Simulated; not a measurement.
## Geometry relaxation, with input and output: NH₄ (charge +1)

- system: NH₄, charge +1
- method: RKS PBE0-D4/def2-TZVP

Figures and captions count atoms from 1; the log counts them from 0 in places.

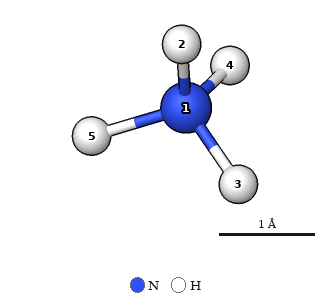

Fig. 1: The starting structure (ball-and-stick view, seen at a tilt; atoms are numbered from 1 in the order of the input). Bond lengths as drawn: H–N 1.02 to 1.07 Å.

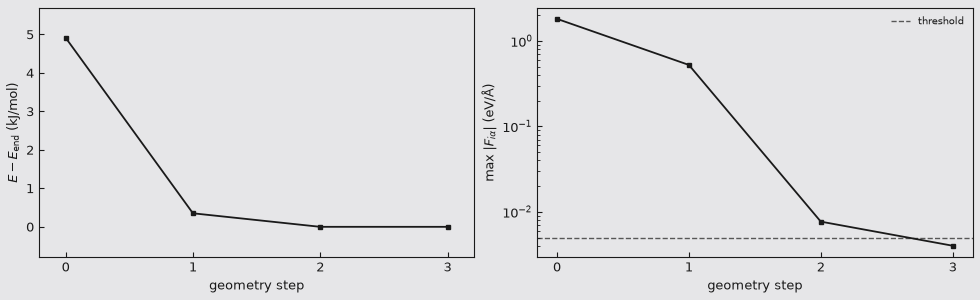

Fig. 2: Progress of the relaxation, step by step (the first geometry is step 0 here and step 1 in the log).

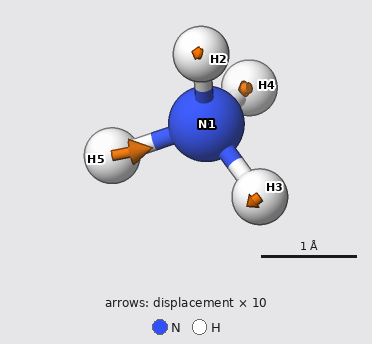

Fig. 3: The starting structure with the displacements as orange arrows, magnified 10 times (ball-and-stick view, seen at a tilt). The two geometries are laid on each other by the best rigid fit. The atom that moves furthest after the best rigid fit is H5 (0.045 Å). Largest moves by element: H 0.045 Å, N 0.007 Å. Among the contacts that change: N1–H5 1.073 → 1.024 Å. The energy falls by 4.91 kJ/mol in 3 geometry steps. The largest force component goes from 1.8 to 0.004 eV/Å. (Atoms are counted from 1 in the order of the input.)

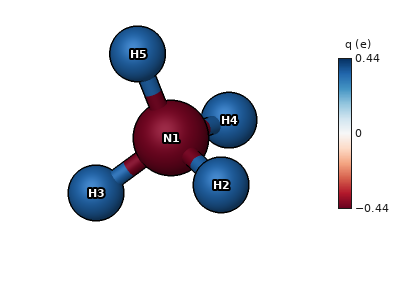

Fig. 4: Mulliken charges, as the colour of each atom (ball-and-stick view, seen at a tilt; atoms are numbered from 1 in the order of the input; Mulliken charges depend strongly on the basis). By element: N −0.42 and H +0.35 e.

These pictures come from the run below.

Input:
```yaml
crystal:
  periodic: [false, false, false]
  atoms:
    - {symbol: N, position_ang: [0.147107, -0.031883, -1.953356]}
    - {symbol: H, position_ang: [1.111097, 0.158395, -2.227192]}
    - {symbol: H, position_ang: [-0.124225, -0.945889, -2.314043]}
    - {symbol: H, position_ang: [-0.457798, 0.680039, -2.361869]}
    - {symbol: H, position_ang: [0.074278, -0.009652, -0.882600]}
basis:
  gaussian: {orbitals: def2-TZVP}
total_charge: 1
hamiltonian: {xc: pbe0, dispersion: d4}
relax: {f_tol: 0.005, max_steps: 200}
```

Launch command:
```bash
dft run in.yaml --threads 4 --pin off --events-out ev --progress --plain --max-ram 9574MiB
```

Log:
```
Functional definition: PBE0
  name "PBE0"
  cite "Adamo & Barone, J. Chem. Phys. 110, 6158 (1999) doi:10.1063/1.478522"
  cite "Perdew, Burke & Ernzerhof, Phys. Rev. Lett. 77, 3865 (1996) doi:10.1103/PhysRevLett.77.3865"
  parent pbe
  parameter a = 0.25
  parameter kappa = 0.804
  parameter beta = 0.06672455060314922
  exchange = (1 - a)*pbe_x(kappa = kappa, mu = beta*pi^2/3) + a*exact_x
  correlation = pbe_c(beta = beta)
331 factors; their error is unknown
mean field evaluation 1: about -1534.5815 eV, gradient 8.6e1 eV
mean field evaluation 2: about -1530.5763 eV, gradient 8.8e1 eV
mean field evaluation 4: about -1547.0289 eV, gradient 1.1e-1 eV
mean field evaluation 8: about -1547.0222 eV, gradient 2.6e-1 eV
mean field -1547.02231563 eV, -56.8520214901 hartree, gradient 5.4e-6 eV, S^2 0.000000; 0 other end points of the search recorded, 0 dependent functions left out
the calculation of the forces begins
reference -1547.02232880 eV, -56.8520219739 hartree; 5, 5 occupied and 50, 50 virtual orbitals, 331 factors
relax step   1: F+E_penalty+E_count = -1547.03087821 eV  Δ(F+E_penalty+E_count) = +0.000e0 eV  max|allowed force component| = 1.818e0 eV/Å  Δτ_max = 0.0000 Å  (21 SCF iters, accepted)
these checks for a lower state are left out or cut short: starts, cluster_reference, orbital_swaps, neighbouring_geometries, increment
331 factors; their error is unknown
mean field evaluation 16: about -1547.0687 eV, gradient 2.0e0 eV
mean field -1547.06961583 eV, -56.8537597402 hartree, gradient 2.4e-5 eV, S^2 0.000000; 0 other end points of the search recorded, 0 dependent functions left out
the calculation of the forces begins
reference -1547.06962887 eV, -56.8537602194 hartree; 5, 5 occupied and 50, 50 virtual orbitals, 331 factors
relax step   2: F+E_penalty+E_count = -1547.07816467 eV  Δ(F+E_penalty+E_count) = -4.729e-2 eV  max|allowed force component| = 5.249e-1 eV/Å  Δτ_max = 0.0339 Å  (23 SCF iters, accepted)
these checks for a lower state are left out or cut short: starts, cluster_reference, orbital_swaps, neighbouring_geometries, increment
331 factors; their error is unknown
mean field -1547.07326740 eV, -56.8538939331 hartree, gradient 2.3e-5 eV, S^2 0.000000; 0 other end points of the search recorded, 0 dependent functions left out
the calculation of the forces begins
reference -1547.07328040 eV, -56.8538944107 hartree; 5, 5 occupied and 50, 50 virtual orbitals, 331 factors
relax step   3: F+E_penalty+E_count = -1547.08181159 eV  Δ(F+E_penalty+E_count) = -3.647e-3 eV  max|allowed force component| = 7.687e-3 eV/Å  Δτ_max = 0.0112 Å  (23 SCF iters, accepted)
these checks for a lower state are left out or cut short: starts, cluster_reference, orbital_swaps, neighbouring_geometries, increment
331 factors; their error is unknown
mean field evaluation 32: about -1547.0732 eV, gradient 2.5e-1 eV
mean field -1547.07326983 eV, -56.8538940224 hartree, gradient 2.3e-5 eV, S^2 0.000000; 0 other end points of the search recorded, 0 dependent functions left out
the calculation of the forces begins
reference -1547.07328283 eV, -56.8538944999 hartree; 5, 5 occupied and 50, 50 virtual orbitals, 331 factors
relax step   4: F+E_penalty+E_count = -1547.08181369 eV  Δ(F+E_penalty+E_count) = -2.098e-6 eV  max|allowed force component| = 4.013e-3 eV/Å  Δτ_max = 0.0003 Å  (23 SCF iters, accepted)
331 factors; their error is unknown
mean field -1547.07326983 eV, -56.8538940224 hartree, gradient 2.3e-5 eV, S^2 0.000000; 1 other end points of the search recorded, 0 dependent functions left out
the calculation of the forces begins
reference -1547.07328283 eV, -56.8538944999 hartree; 5, 5 occupied and 50, 50 virtual orbitals, 331 factors
Total energy: -1547.08182668 eV, -56.8542084808 hartree
Atom 0 at     0.150089    -0.029800    -1.947815 Å, force     0.000029     0.000029     0.000308 eV/Å
Atom 1 at     1.118575     0.160403    -2.218734 Å, force     0.004013     0.000720    -0.001002 eV/Å
Atom 2 at    -0.127155    -0.951121    -2.296878 Å, force    -0.001213    -0.003615    -0.001528 eV/Å
Atom 3 at    -0.462886     0.685390    -2.348197 Å, force    -0.002620     0.002750    -0.001671 eV/Å
Atom 4 at     0.071836    -0.013862    -0.927435 Å, force    -0.000208     0.000116     0.003893 eV/Å
Dipole moment:     0.000002     0.000002     0.000004 e Å
```

Trajectory as extended XYZ (Å, eV, eV/Å), 4 frames, from step=1 to step=4:
```
5
Properties=species:S:1:pos:R:3:forces:R:3 step=1 energy=-1547.03088
N     0.1471   -0.0319   -1.9534   -0.0057   0.1006   1.6885
H     1.1111    0.1584   -2.2272    0.1685   0.0327   0.0120
H    -0.1242   -0.9459   -2.3140   -0.0781  -0.1958   0.0773
H    -0.4578    0.6800   -2.3619   -0.1400   0.1410   0.0406
H     0.0743   -0.0097   -0.8826    0.0553  -0.0785  -1.8183
5
Properties=species:S:1:pos:R:3:forces:R:3 step=2 energy=-1547.07816
N     0.1489   -0.0307   -1.9499    0.0144   0.0400   0.5115
H     1.1168    0.1600   -2.2199    0.0336   0.0051  -0.0086
H    -0.1265   -0.9503   -2.3014   -0.0222  -0.0511   0.0173
H    -0.4619    0.6844   -2.3515   -0.0360   0.0325   0.0047
H     0.0732   -0.0123   -0.9163    0.0103  -0.0265  -0.5249
5
Properties=species:S:1:pos:R:3:forces:R:3 step=3 energy=-1547.08181
N     0.1499   -0.0299   -1.9479    0.0077   0.0049   0.0023
H     1.1187    0.1604   -2.2185   -0.0054  -0.0016  -0.0022
H    -0.1272   -0.9514   -2.2971   -0.0001   0.0024   0.0015
H    -0.4630    0.6856   -2.3482    0.0015  -0.0034   0.0006
H     0.0721   -0.0137   -0.9274   -0.0036  -0.0023  -0.0022
5
Properties=species:S:1:pos:R:3:forces:R:3 step=4 energy=-1547.08181
N     0.1501   -0.0298   -1.9478    0.0000   0.0000   0.0003
H     1.1186    0.1604   -2.2187    0.0040   0.0007  -0.0010
H    -0.1272   -0.9511   -2.2969   -0.0012  -0.0036  -0.0015
H    -0.4629    0.6854   -2.3482   -0.0026   0.0027  -0.0017
H     0.0718   -0.0139   -0.9274   -0.0002   0.0001   0.0039
```

Summary:

```csv
quantity,value
outcome,converged
total energy,−1547.0818 eV
mean-field energy,−1547.0733 eV
dispersion energy,−0.0085 eV
SCF solution under orbital rotations,stable
largest force (length of the vector) at the end,0.004 eV/Å
hardware,"4 threads of AMD EPYC, 31 GiB of memory available, shared host"
wall time,0.95 s (CPU time 2.7 s)
peak memory,0.48 GiB
```
